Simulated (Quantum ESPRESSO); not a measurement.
## Collinear magnetic orders of CeSb with Quantum ESPRESSO

Aim: find out which collinear order of CeSb costs least.

Program: Quantum ESPRESSO 7.5. Level of theory: PBE with U = 3.6 eV on Ce f (atomic projectors); plane waves with SSSP 1.3 efficiency PBE potentials, no spin-orbit coupling. Results are calculated unless marked as measured.

The database entry behind the starting cell differs from later determinations by our own check (about 0.3 % short), so it need not match the best structure at ambient conditions.

### Step 1. The starting structure

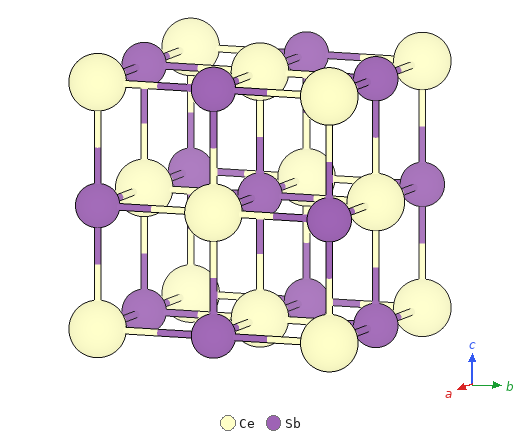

Start, viewed slightly off an axis; cerium light yellow, antimony purple. This picture shows the conventional cell, with its axes. Some periodic images of atoms are drawn too.

As a file:

```cif
data_structure
_symmetry_space_group_name_H-M 'P 1'
_symmetry_Int_Tables_number 1
_cell_length_a 4.5248
_cell_length_b 4.5248
_cell_length_c 4.5248
_cell_angle_alpha 60.000
_cell_angle_beta 60.000
_cell_angle_gamma 60.000
_cell_volume 65.51
loop_
_atom_site_label
_atom_site_type_symbol
_atom_site_fract_x
_atom_site_fract_y
_atom_site_fract_z
_atom_site_occupancy
Ce1 Ce 0.00000 0.00000 0.00000 1
Sb2 Sb 0.50000 0.50000 0.50000 1
```

The cell comes from the Crystallography Open Database.

### Step 2. Start 1: ferro +

The signs are those of the starting moments on the seeded atoms, the atoms that are given a moment.

Input file pw.in:

```
&CONTROL
  calculation = 'scf'
  prefix = 'pwscf'
  outdir = './tmp'
  pseudo_dir = './pseudo'
  disk_io = 'nowf'
/
&SYSTEM
  ibrav = 0
  nat = 2
  ntyp = 2
  ecutwfc = 50
  ecutrho = 400
  nbnd = 21
  occupations = 'smearing'
  smearing = 'fd'
  degauss = 0.00999582
  nspin = 2
  starting_magnetization(1) = 0.0833
  starting_magnetization(2) = 0
/
&ELECTRONS
  conv_thr = 4d-09
  electron_maxstep = 150
  mixing_beta = 0.3
/
ATOMIC_SPECIES
Ce    140.1160 Ce.paw.z_12.atompaw.wentzcovitch.v1.2.upf
Sb    121.7600 sb_pbe_v1.4.uspp.F.UPF
CELL_PARAMETERS bohr
   0.0000000000    6.0461787357    6.0461787357
   6.0461787357    0.0000000000    6.0461787357
   6.0461787357    6.0461787357    0.0000000000
ATOMIC_POSITIONS crystal
Ce      0.0000000000    0.0000000000    0.0000000000
Sb      0.5000000000    0.5000000000    0.5000000000
K_POINTS automatic
8 8 8 0 0 0
HUBBARD {atomic}
U Ce-4f 3.6000
```

On the command line:

```sh
$ OMP_NUM_THREADS=1 mpirun -n 4 pw.x -nk 4 -in pw.in > pw.out
```

The log of the run:

```text
Program PWSCF v.7.5 starts

     file Ce.paw.z_12.atompaw.wentzcovitch.v1.2.upf: wavefunction(s)  6S 0P 5D 0D 4F 0F renormalized
     Message from routine setup:
     using ibrav=0 with symmetry is DISCOURAGED, use correct ibrav instead

     K-points division:     npool     =       4
     Subspace diagonalization in iterative solution of the eigenvalue problem:

     G-vector sticks info
     --------------------
     sticks:   dense  smooth     PW     G-vecs:    dense   smooth      PW
     Sum        2017    1015    301                59679    21187    3479

     Using Slab Decomposition

     bravais-lattice index     =            0
     lattice parameter (alat)  =       8.5506  a.u.
     unit-cell volume          =     442.0516 (a.u.)^3
     number of atoms/cell      =            2
     number of atomic types    =            2
     number of electrons       =        27.00
     number of Kohn-Sham states=           21
     kinetic-energy cutoff     =      50.0000  Ry
     charge density cutoff     =     400.0000  Ry
     scf convergence threshold =      4.0E-09
     mixing beta               =       0.3000
     number of iterations used =            8  plain     mixing
     Exchange-correlation=  SLA  PW   PBX  PBC
                           (   1   4   3   4   0   0   0)
     Hubbard projectors: atomic
     Hubbard parameters of DFT+U (Dudarev formulation) in eV:
     U(Ce-4f) =  3.6000

     Internal variables: lda_plus_u =T, lda_plus_u_kind = 0

     Internal variables: orbital_resolved =F, hub_pot_fix =F, apply_U = F

     celldm(1)=   8.550588  celldm(2)=   0.000000  celldm(3)=   0.000000
     celldm(4)=   0.000000  celldm(5)=   0.000000  celldm(6)=   0.000000

     crystal axes: (cart. coord. in units of alat)
               a(1) = (   0.000000   0.707107   0.707107 )
               a(2) = (   0.707107   0.000000   0.707107 )
               a(3) = (   0.707107   0.707107   0.000000 )

     reciprocal axes: (cart. coord. in units 2 pi/alat)
               b(1) = ( -0.707107  0.707107  0.707107 )
               b(2) = (  0.707107 -0.707107  0.707107 )
               b(3) = (  0.707107  0.707107 -0.707107 )

     PseudoPot. # 1 for Ce read from file:
     Ce.paw.z_12.atompaw.wentzcovitch.v1.2.upf
     Pseudo is Projector augmented-wave + core cor, Zval = 12.0
     Generated using ATOMPAW code
     Shape of augmentation charge: BESSEL
     Using radial grid of 1102 points,  8 beta functions with:
                l(1) =   0
                l(2) =   0
                l(3) =   1
                l(4) =   1
                l(5) =   2
                l(6) =   2
                l(7) =   3
                l(8) =   3
     Q(r) pseudized with 0 coefficients

     PseudoPot. # 2 for Sb read from file:
     sb_pbe_v1.4.uspp.F.UPF
     Pseudo is Ultrasoft + core correction, Zval = 15.0
     Generated by new atomic code, or converted to UPF format
     Using radial grid of  891 points,  6 beta functions with:
                l(1) =   0
                l(2) =   0
                l(3) =   1
                l(4) =   1
                l(5) =   2
                l(6) =   2
     Q(r) pseudized with  8 coefficients,  rinner =    1.350   1.350   1.350
                                                       1.350   1.350

     atomic species   valence    mass     pseudopotential
     Ce               12.00   140.11600     Ce( 1.00)
     Sb               15.00   121.76000     Sb( 1.00)

     Starting magnetic structure
     atomic species   magnetization
     Ce              0.083
     Sb              0.000

     48 Sym. Ops., with inversion, found

   Cartesian axes

     site n.     atom                  positions (alat units)
         1        Ce     tau(   1) = (   0.0000000   0.0000000   0.0000000  )
         2        Sb     tau(   2) = (   0.7071068   0.7071068   0.7071068  )

     number of k points=    29  Fermi-Dirac smearing, width (Ry)=  0.0100
                       cart. coord. in units 2pi/alat
        k(    1) = (   0.0000000   0.0000000   0.0000000), wk =   0.0019531
        k(    2) = (   0.0883883   0.0883883  -0.0883883), wk =   0.0156250
        k(    3) = (   0.1767767   0.1767767  -0.1767767), wk =   0.0156250
        k(    4) = (   0.2651650   0.2651650  -0.2651650), wk =   0.0156250
        k(    5) = (  -0.3535534  -0.3535534   0.3535534), wk =   0.0078125
        [... 24 further k-points ...]

     Dense  grid:    59679 G-vectors     FFT dimensions: (  60,  60,  60)

     Smooth grid:    21187 G-vectors     FFT dimensions: (  40,  40,  40)

     Check: negative core charge=   -0.000001
     Generating pointlists ...
     new r_m :   0.2917 (alat units)  2.4940 (a.u.) for type    1
     new r_m :   0.2917 (alat units)  2.4940 (a.u.) for type    2

     Initial potential from superposition of free atoms

     starting charge      25.9930, renormalised to      27.0000

     STARTING HUBBARD OCCUPATIONS:

     =================== HUBBARD OCCUPATIONS ===================
     ------------------------ ATOM    1 ------------------------
     Tr[ns(  1)] (up, down, total) =   1.00000  0.00000  1.00000
     Atomic magnetic moment for atom   1 =   1.00000
     [... lines left out ...]
     Number of occupied Hubbard levels =    1.0000

     Atomic wfc used for Hubbard projectors are NOT orthogonalized

     Starting wfcs are   41 randomized atomic wfcs
     Checking if some PAW data can be deallocated...

     Self-consistent Calculation

     iteration #  1     ecut=    50.00 Ry     beta= 0.30
     Davidson diagonalization with overlap
     ethr =  1.00E-02,  avg # of iterations =  2.0

     =================== HUBBARD OCCUPATIONS ===================
     ------------------------ ATOM    1 ------------------------
     Tr[ns(  1)] (up, down, total) =   0.13861  0.07690  0.21552
     Atomic magnetic moment for atom   1 =   0.06171
     [... lines left out ...]
     Number of occupied Hubbard levels =    0.2155

     total energy              =    -666.93313150 Ry
     estimated scf accuracy    <       0.87144860 Ry

     total magnetization       =     0.22 Bohr mag/cell
     absolute magnetization    =     0.27 Bohr mag/cell

     iteration #  2     ecut=    50.00 Ry     beta= 0.30
     Davidson diagonalization with overlap
     ethr =  3.23E-03,  avg # of iterations =  2.8

     total energy              =    -666.98795026 Ry
     estimated scf accuracy    <       0.26682900 Ry

     total magnetization       =     1.13 Bohr mag/cell
     absolute magnetization    =     1.16 Bohr mag/cell

     iteration #  3     ecut=    50.00 Ry     beta= 0.30
     Davidson diagonalization with overlap
     ethr =  9.88E-04,  avg # of iterations =  3.0

     negative rho (up, down):  0.000E+00 7.161E-06

     total energy              =    -666.99776512 Ry
     estimated scf accuracy    <       0.12155667 Ry

     total magnetization       =     0.52 Bohr mag/cell
     absolute magnetization    =     0.56 Bohr mag/cell

     [... further iterations left out ...]

     iteration # 18     ecut=    50.00 Ry     beta= 0.30
     Davidson diagonalization with overlap
     c_bands:  2 eigenvalues not converged
     ethr =  5.35E-09,  avg # of iterations =  2.8

     negative rho (up, down):  0.000E+00 2.538E-03

     total energy              =    -667.03082982 Ry
     estimated scf accuracy    <       0.00000067 Ry

     total magnetization       =     0.82 Bohr mag/cell
     absolute magnetization    =     0.88 Bohr mag/cell

     iteration # 19     ecut=    50.00 Ry     beta= 0.30
     Davidson diagonalization with overlap
     ethr =  2.49E-09,  avg # of iterations =  3.4

     negative rho (up, down):  0.000E+00 2.536E-03

     total energy              =    -667.03083008 Ry
     estimated scf accuracy    <       0.00000003 Ry

     total magnetization       =     0.82 Bohr mag/cell
     absolute magnetization    =     0.88 Bohr mag/cell

     iteration # 20     ecut=    50.00 Ry     beta= 0.30
     Davidson diagonalization with overlap
     ethr =  1.29E-10,  avg # of iterations =  6.7

     negative rho (up, down):  0.000E+00 2.539E-03

     total energy              =    -667.03083012 Ry
     estimated scf accuracy    <       0.00000001 Ry

     total magnetization       =     0.82 Bohr mag/cell
     absolute magnetization    =     0.88 Bohr mag/cell

     iteration # 21     ecut=    50.00 Ry     beta= 0.30
     Davidson diagonalization with overlap
     ethr =  4.40E-11,  avg # of iterations =  2.2

     negative rho (up, down):  0.000E+00 2.540E-03

     Magnetic moment per site  (integrated on atomic sphere of radius R)
     atom   1 (R=0.292)  charge=  9.4326  magn=  0.8004
     atom   2 (R=0.292)  charge= 13.5913  magn= -0.0282

     End of self-consistent calculation

     =================== HUBBARD OCCUPATIONS ===================
     ------------------------ ATOM    1 ------------------------
     Tr[ns(  1)] (up, down, total) =   0.92108  0.10062  1.02170
     Atomic magnetic moment for atom   1 =   0.82045
     [... lines left out ...]
     Number of occupied Hubbard levels =    1.0217

     [... lines left out ...]
     the Fermi energy is    10.8179 ev

!    total energy              =    -667.03083012 Ry
     estimated scf accuracy    <          3.7E-09 Ry
     smearing contrib. (-TS)   =      -0.02438298 Ry
     internal energy E=F+TS    =    -667.00644714 Ry

     The total energy is F=E-TS. E is the sum of the following terms:
     one-electron contribution =     -95.73585274 Ry
     hartree contribution      =      63.55474585 Ry
     xc contribution           =     -57.78887672 Ry
     ewald contribution        =    -172.35001106 Ry
     Hubbard energy            =       0.11882091 Ry
     one-center paw contrib.   =    -404.80527339 Ry

     total magnetization       =     0.82 Bohr mag/cell
     absolute magnetization    =     0.88 Bohr mag/cell

     convergence has been achieved in  21 iterations

=------------------------------------------------------------------------------=
   JOB DONE.
=------------------------------------------------------------------------------=
```

It took 70 s on 4 MPI ranks of Arm Neoverse V1, shared host; peak memory 0.96 GiB.

Spin moment in the atom's sphere by atom:

| atom | spin moment in the atom's sphere (μB) |
| --- | --- |
| Ce1 | 0.800 |
| Sb2 | -0.028 |

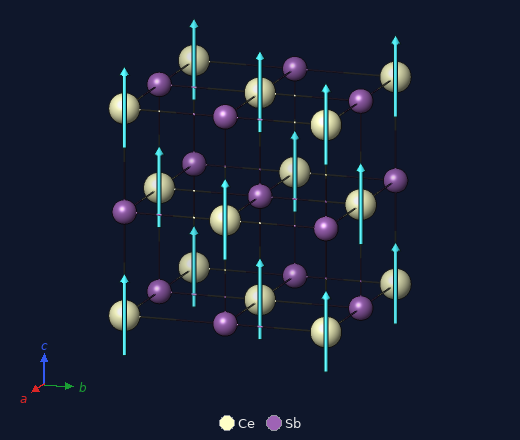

Spin moment in the atom's sphere as arrows, the longest 0.800 μB. Up and down stand for the sign. Arrows give size and sign along the axis of quantisation, drawn up and down the page. Some periodic images of atoms are drawn too.

This step gave:

```
smearing term TS       : 0.3317 eV
magnetization          : 0.823 μB
absolute magnetization : 0.884 μB
final state            : ferromagnetic
```

(Continued in part 2 of 2.)

[Logs and program files are shortened in this print: banners, set-up blocks, solver, clock and traceback lines can be left out without a mark of their own.]

[Logs are printed without paths, hosts, clocks, repeated set-up lines and the standing remarks that a program may print on its own settings, such as how far it seeks lower states.]

[Hosts, paths, dates, database ids (printed as entryN), source tags and the programs' standing remarks are cut or masked in the printed files.]

[Where a cell is said to come from a database of computed structures, the database is the Materials Project.]
